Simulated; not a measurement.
# One crystal, many levels of theory: SrTiO3 (I4/mcm), part 2 of 2

Aim: the gap of SrTiO3 (I4/mcm) at several levels of theory on one structure, with the time that each takes.

Density functionals, hybrids and G0W0, plane waves, PAW. Known limits of the many-body steps: finite bands, screening cutoff and k mesh; no spin-orbit coupling in G0W0.

So far. Step 4 (HSE06 on the 4×4×4 mesh): Over mesh and listed points the gap is 3.363 eV, direct, at k = Γ. HSE06 against PBE: 3.363 − 1.908 = +1.455 eV. The runs also differ in mesh (6×6×6 and 4×4×4), so how much of this comes from the functional alone is not known. Step 5 (HSE06+SOC on the 4×4×4 mesh): Over mesh and listed points the gap is 3.347 eV, direct, at k = Γ.

In doubt: masses and optical values from hybrid runs of this build are listed as unsure (steps 7, 8), which bears on the screening that GW takes from such a start; the elements are of a kind flagged for part-filled d or f shells, though by formal charges that shell is empty here, so the flag may not apply.

**6. G0W0@PBE, 4×4×4 mesh, 1991 empty bands, screening to 380 eV, hard PAW files**

G0W0 replaces the xc potential by a self-energy built once from the orbitals of the start. Levels are corrected in the window of bands that the input names, at points of the mesh.

This step: G0W0 on PBE, plane waves, PAW.

Input file input.yaml:

```yaml
crystal:
  lattice:
    - [-2.7555, 2.7555, 3.898]
    - [2.7555, -2.7555, 3.898]
    - [2.7555, 2.7555, -3.898]
  atoms:
    - { symbol: Sr, position: [0.75, 0.25, 0.5] }
    - { symbol: Sr, position: [0.25, 0.75, 0.5] }
    - { symbol: Ti, position: [0.0, 0.0, 0.0] }
    - { symbol: Ti, position: [0.5, 0.5, 0.0] }
    - { symbol: O, position: [0.25, 0.25, 0.0] }
    - { symbol: O, position: [0.75, 0.75, 0.0] }
    - { symbol: O, position: [0.7451, 0.2451, 0.9902] }
    - { symbol: O, position: [0.2451, 0.2549, 0.5] }
    - { symbol: O, position: [0.2549, 0.7549, 0.0098] }
    - { symbol: O, position: [0.7549, 0.7451, 0.5] }
kpoints:
  mp_grid: { grid: [4, 4, 4] }
hamiltonian:
  xc: pbe
  pseudopotentials: { kind: paw, source: dft }
scf:
  occupations: { method: fixed }
gw:
  n_empty_bands: 1991
  ecut_chi: 380
  qp_bands: [v3, c3]
  qp_kpoints: band_edges
  screening: { model: contour_deformation }
```

Command:

```sh
dft run input.yaml --threads 4 --pin off --max-ram 138240MiB --backend cuda --events-out ev --progress --plain --runs-dir out --devices 1 --max-vram 26GiB
```

Numbers of over 12 decimals in the logs are rounded to 6 here.

What it wrote:

```text
GPUs: using 1 of 1 available (devices: 1).
[...]
GPU FFT provider: cuFFT
GPU libraries: cuBLAS 13.8.2, cuFFT 12.4.0, cuSOLVER 12.3.4
Crystal: 10 atoms, lattice volume = 118.387 Å³
Basis set: ecut = 930 eV, 7631 PW (Γ)
Bands: 50, of which v1, the nominal top of the filled ones, is band 40 counted from 1 (39 counted from 0)
Symmetry: 16 space group operations
[...]
k-points: 13 of 64
[...]
1    39      9.4752   -26.1092     3.9577   -21.2761  0.7213     8.5830     8.5997  root
[...]
12    40      9.9731   -25.9031     4.2152   -20.8364  0.7127     9.1050     9.1217  root
    12    41     12.1221   -12.9628    -7.0717   -20.8786  0.7297    12.9804    12.9661  root
    12    42     13.8762   -14.8369    -7.5615   -23.1982  0.6865    14.6952    14.6760  root
    12    43     13.8762   -14.8369    -7.5615   -23.1982  0.6865    14.6952    14.6760  root
[key lines of the parts left out:]
SCF converged after 10 iterations
Free energy (F): -15510.198051 eV
Fermi energy:    10.058875 eV
```

Wall time 4.5 min (1 × NVIDIA H100 80GB HBM3 (shared by 3 runs) with 4 threads of AMD EPYC 7R13 (Zen 3), shared host); peak memory 14 GiB.

This step gave:

- bands summed: 2031
- RPA ε∞ on this mesh (eigenvalues): 6.126, 6.126, 6.126
- plane waves in the screening matrix: 1989
- G0W0 gap over the corrected points: 3.559 eV
- k of the valence top: 0, 0, 0
- k of the conduction bottom: 0, 0, 0
- starting gap on the mesh: 1.895 eV
- Z at the valence top: 0.7132
- Z at the conduction bottom: 0.7367
- least direct G0W0 gap over the corrected points: 3.559 eV

Over 11 of 13 irreducible mesh points the G0W0 gap is 3.559 eV, direct, at k = Γ. The PBE gap of this run on the mesh is 1.895 eV. The two states that bound the G0W0 gap lie that far apart at the start, so the correction of the gap is 3.559 − 1.895 = +1.664 eV.

**7. G0W0@HSE06, 4×4×4 mesh, 704 empty bands, screening to 190 eV, hard PAW files**

This step: G0W0 on HSE06, plane waves, PAW.

Edit input.yaml of step 6 so:

```diff
@@ -19,3 +19,3 @@
 hamiltonian:
-  xc: pbe
+  xc: hse06
   pseudopotentials: { kind: paw, source: dft }
@@ -24,4 +24,4 @@
 gw:
-  n_empty_bands: 1991
-  ecut_chi: 380
+  n_empty_bands: 704
+  ecut_chi: 190.0
   qp_bands: [v3, c3]
```

What it wrote:

```text
GPUs: using 1 of 1 available (devices: 1).
[...]
GPU FFT provider: cuFFT
GPU libraries: cuBLAS 13.8.2, cuFFT 12.4.0, cuSOLVER 12.3.4
Crystal: 10 atoms, lattice volume = 118.387 Å³
Basis set: ecut = 930 eV, 7631 PW (Γ)
Bands: 50, of which v1, the nominal top of the filled ones, is band 40 counted from 1 (39 counted from 0)
Symmetry: 16 space group operations
[...]
k-points: 13 of 64
[...]
1    38      8.4004   -26.1652     3.8433   -22.3236  0.7690     8.4021     8.4021  root
     1    39      8.4005   -26.1662     3.8432   -22.3248  0.7690     8.4023     8.4023  root
[...]
12    40      8.9473   -25.9910     4.0486   -21.9663  0.7625     8.9711     8.9711  root
    12    41     12.5758   -12.3419    -6.3473   -19.1960  0.7750    13.0856    13.0825  root
    12    42     14.5060   -14.2301    -6.7391   -21.4757  0.7408    15.0167    15.0124  root
    12    43     14.5060   -14.2301    -6.7391   -21.4757  0.7408    15.0167    15.0124  root
[key lines of the parts left out:]
Free energy (F): -15513.660808 eV
Fermi energy:    9.033319 eV
```

The job ended after 2.9 min (1 × NVIDIA H100 80GB HBM3 (shared by 3 runs) with 4 threads; peak memory 4.4 GiB).

Numbers from this step:

| Quantity | Value |
| --- | --- |
| bands summed | 744 |
| RPA ε∞ on this mesh (eigenvalues) | 4.411, 4.411, 4.411 |
| plane waves in the screening matrix | 725 |
| G0W0 gap over the corrected points | 3.820 eV |
| k of the valence top | 0, 0, 0 |
| k of the conduction bottom | 0, 0, 0 |
| starting gap on the mesh | 3.354 eV |
| Z at the valence top | 0.7628 |
| Z at the conduction bottom | 0.7811 |
| least direct G0W0 gap over the corrected points | 3.820 eV |

Over 11 of 13 irreducible mesh points the G0W0 gap is 3.820 eV, direct, at k = Γ. The HSE06 gap of this run on the mesh is 3.354 eV. The two states that bound the G0W0 gap lie that far apart at the start, so the correction of the gap is 3.820 − 3.354 = +0.466 eV. G0W0@HSE06 against G0W0@PBE with 744 bands (a further run, in the table below): 3.820 − 3.489 = +0.331 eV, with the same mesh, files and cutoffs, and both edges at the same k points.

**8. G0W0@PBE0, 4×4×4 mesh, 704 empty bands, screening to 190 eV, hard PAW files**

This step: G0W0 on PBE0, plane waves, PAW.

Edit input.yaml of step 7 so:

```diff
@@ -19,3 +19,3 @@
 hamiltonian:
-  xc: hse06
+  xc: pbe0
   pseudopotentials: { kind: paw, source: dft }
```

What it wrote:

```text
GPUs: using 1 of 1 available (devices: 1).
[...]
GPU FFT provider: cuFFT
GPU libraries: cuBLAS 13.8.2, cuFFT 12.4.0, cuSOLVER 12.3.4
Crystal: 10 atoms, lattice volume = 118.387 Å³
Basis set: ecut = 930 eV, 7631 PW (Γ)
Bands: 50, of which v1, the nominal top of the filled ones, is band 40 counted from 1 (39 counted from 0)
Symmetry: 16 space group operations
[...]
k-points: 13 of 64
[...]
1    38      8.0190   -26.1779     3.7103   -22.7163  0.7823     8.2671     8.2677  root
     1    39      8.0192   -26.1789     3.7103   -22.7174  0.7823     8.2673     8.2679  root
[...]
12    40      8.5485   -25.9967     3.9039   -22.3775  0.7762     8.8324     8.8332  root
    12    41     12.9297   -12.3258    -6.1973   -18.8073  0.7880    13.2146    13.2138  root
    12    42     14.8905   -14.2188    -6.5590   -21.0651  0.7570    15.1788    15.1777  root
    12    43     14.8905   -14.2188    -6.5590   -21.0651  0.7570    15.1788    15.1777  root
[key lines of the parts left out:]
Free energy (F): -15514.316332 eV
Fermi energy:    8.639306 eV
```

Wall time 3.4 min (1 × NVIDIA H100 80GB HBM3 (shared by 3 runs) with 4 threads); peak memory 4.3 GiB.

Numbers from this step:

```yaml
bands_summed: 744
rpa_eps_infinity_on_this_mesh_eigenvalues: 4.108, 4.108, 4.108
plane_waves_in_the_screening_matrix: 725
g0w0_gap_over_the_corrected_points: 4.083 eV
k_of_the_valence_top: 0, 0, 0
k_of_the_conduction_bottom: 0, 0, 0
starting_gap_on_the_mesh: 4.099 eV
z_at_the_valence_top: 0.7764
z_at_the_conduction_bottom: 0.7937
least_direct_g0w0_gap_over_the_corrected_points: 4.083 eV
```

Over 11 of 13 irreducible mesh points the G0W0 gap is 4.083 eV, direct, at k = Γ. The PBE0 gap of this run on the mesh is 4.099 eV. The two states that bound the G0W0 gap lie that far apart at the start, so the correction of the gap is 4.083 − 4.099 = −0.016 eV. G0W0@PBE0 against G0W0@HSE06 with 744 bands: 4.083 − 3.820 = +0.263 eV, with the same mesh, files and cutoffs, and both edges at the same k points.

**9. All levels together**

Each gap is the least one over the points named; times are wall times on shared hosts, not benchmarks. A G0W0 time includes the run's own self-consistent start. Runs with listed points see these and the mesh alone, so an edge that moves elsewhere is missed. Rows marked * are further runs, not shown as steps, whose inputs differ from the G0W0 step on the same start in the columns given; solver thresholds can differ too.

```tsv
level	mesh	files, cutoff	bands summed, screening	points	gap (eV)	valence top	conduction bottom	least direct gap (eV)	time
PBE	6×6×6	soft_1 PAW, 420 eV	-	mesh and path	1.908	Γ	Γ	1.908	7.3 s
PBE+SOC	6×6×6	soft_1 PAW, 420 eV	-	mesh and listed points	1.893	Γ	Γ	1.893	8.7 s
HSE06	4×4×4	soft_1 PAW, 420 eV	-	mesh and listed points	3.363	Γ	Γ	3.363	20 s
HSE06+SOC	4×4×4	soft_1 PAW, 420 eV	-	mesh and listed points	3.347	Γ	Γ	3.347	82 s
G0W0@PBE*	4×4×4	hard PAW, 930 eV	350, 110 eV	11 of 13 irreducible mesh points	3.441	Γ	Γ	3.441	34 s
G0W0@PBE*	4×4×4	hard PAW, 930 eV	744, 190 eV	11 of 13 irreducible mesh points	3.489	Γ	Γ	3.489	69 s
G0W0@PBE*	4×4×4	hard PAW, 930 eV	1232, 270 eV	11 of 13 irreducible mesh points	3.529	Γ	Γ	3.529	2 min
G0W0@PBE	4×4×4	hard PAW, 930 eV	2031, 380 eV	11 of 13 irreducible mesh points	3.559	Γ	Γ	3.559	4.5 min
G0W0@PBE*	6×6×6	hard PAW, 930 eV	350, 110 eV	28 of 30 irreducible mesh points	3.446	Γ	Γ	3.446	4.1 min
G0W0@HSE06	4×4×4	hard PAW, 930 eV	744, 190 eV	11 of 13 irreducible mesh points	3.820	Γ	Γ	3.820	2.9 min
G0W0@PBE0	4×4×4	hard PAW, 930 eV	744, 190 eV	11 of 13 irreducible mesh points	4.083	Γ	Γ	4.083	3.4 min
```

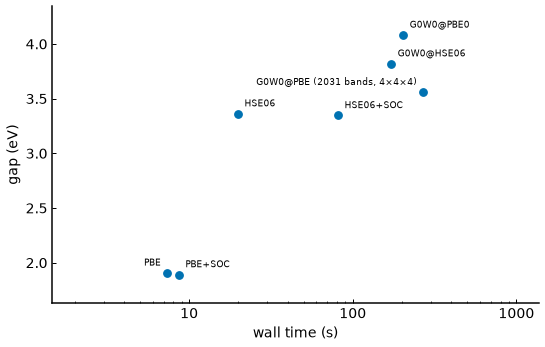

Gap against wall time for the runs shown as steps.

**10. Results**

- PBE, over mesh and path: 1.908 eV
- PBE+SOC, over mesh and listed points: 1.893 eV
- HSE06, over mesh and listed points: 3.363 eV
- HSE06+SOC, over mesh and listed points: 3.347 eV
- G0W0@PBE (2031 bands, 4×4×4), over 11 of 13 irreducible mesh points: 3.559 eV
- G0W0@HSE06, over 11 of 13 irreducible mesh points: 3.820 eV
- G0W0@PBE0, over 11 of 13 irreducible mesh points: 4.083 eV
- known limits: finite bands, screening cutoff and k mesh; no spin-orbit coupling in G0W0

What this shows: The rows run from 1.893 eV (PBE+SOC) to 4.083 eV (G0W0@PBE0). They differ in mesh, files, plane-wave cutoff, bands and screening cutoff of G0W0 and the points over which the gap was sought as well as in level, so only pairs that share these are like for like. PBE+SOC against PBE: 1.893 − 1.908 = −0.015 eV, with the same mesh, set of files (read in its fully relativistic form for the spin-orbit run) and cutoff, and both edges at the same k points. The spin-orbit run sees mesh and listed points alone, so its gap is an upper bound: the coupling can move an edge off these points, and the change over the zone, its sign included where it is small, is not known. HSE06+SOC against HSE06: 3.347 − 3.363 = −0.016 eV, with the same mesh, set of files (read in its fully relativistic form for the spin-orbit run) and cutoff, and both edges at the same k points. The spin-orbit run sees mesh and listed points alone, so its gap is an upper bound: the coupling can move an edge off these points, and the change over the zone, its sign included where it is small, is not known. G0W0@HSE06 against G0W0@PBE with 744 bands: 3.820 − 3.489 = +0.331 eV, with the same mesh, files and cutoffs, and both edges at the same k points. G0W0@PBE0 against G0W0@HSE06 with 744 bands: 4.083 − 3.820 = +0.263 eV, with the same mesh, files and cutoffs, and both edges at the same k points. G0W0@PBE (2031 bands, 4×4×4) moves the gap of its own start on the mesh by 3.559 − 1.895 = +1.664 eV, between the same two levels. Both edges that PBE shows over mesh and path lie at k points where levels were corrected. Levels at other points were not corrected, so a lower G0W0 gap elsewhere in the zone is not ruled out. G0W0@HSE06 moves the gap of its own start on the mesh by 3.820 − 3.354 = +0.466 eV, between the same two levels. Both edges that HSE06 shows over mesh and listed points lie at k points where levels were corrected. Levels at other points were not corrected, so a lower G0W0 gap elsewhere in the zone is not ruled out. G0W0@PBE0 moves the gap of its own start on the mesh by 4.083 − 4.099 = −0.016 eV, between the same two levels. No PBE0 run over points off the mesh is shown, so for G0W0@PBE0 the gap over the whole zone is not known. What spin-orbit coupling does to the G0W0 levels was not computed, so no sum with the G0W0 gap is formed. For G0W0@PBE: from 350 bands and 110 eV to 2031 bands and 380 eV the gap moves by 3.559 − 3.441 = +0.118 eV (rung by rung 3.441, 3.489, 3.529, 3.559 eV); bands and screening cutoff rise together, so their parts are not told apart. A line in one over the bands through the two highest rungs gives 3.559 + (3.559 − 3.529) × 1232 / (2031 − 1232) = 3.605 eV, and through the pair below 3.529 + (3.529 − 3.489) × 744 / (1232 − 744) = 3.590 eV. The two agree within 0.03 eV and the same two states bound the gap in each rung, so 3.605 eV is taken as an estimate of the limit on this mesh. The other G0W0 rows are shown at one basis each (744 bands), so their distance from the limit is not known here. With the 6×6×6 mesh in place of the 4×4×4 mesh and all else as in the G0W0@PBE row with 350 bands, the gap differs by 3.446 − 3.441 = +0.005 eV, and that of the start by 1.897 − 1.895 = +0.002 eV. The G0W0 runs are scalar-relativistic. G0W0 is shown with one set of atomic data (hard PAW), so the error from the files is not known here.

[Paths, hosts, dates, memory and timing lines, banners, echoed tables and standing remarks are left out of the program output.]

[Logs are printed without paths, hosts, clocks, repeated set-up lines and the standing remarks that a program may print on its own settings, such as how far it seeks lower states.]

[Runs of the session that timed out or met a known fault of the program may be left out.]

[Cells called generated may have been cut or substituted from an entry of the Crystallography Open Database or the Materials Project.]

[Hosts, paths, dates, database ids (printed as entryN), source tags and the programs' standing remarks are cut or masked in the printed files.]

[Where an RPA ε∞ is given, it is that of the G0W0 mesh and is not shown converged in it. Names of k-points follow the symmetry that the program found, which can be lower than the space group named. Band edges on a path are those of the sampled points; other points can move an edge, and change direct to indirect where valleys lie close.]

[Hybrid gaps are those of their k-mesh and are not shown converged in it.]
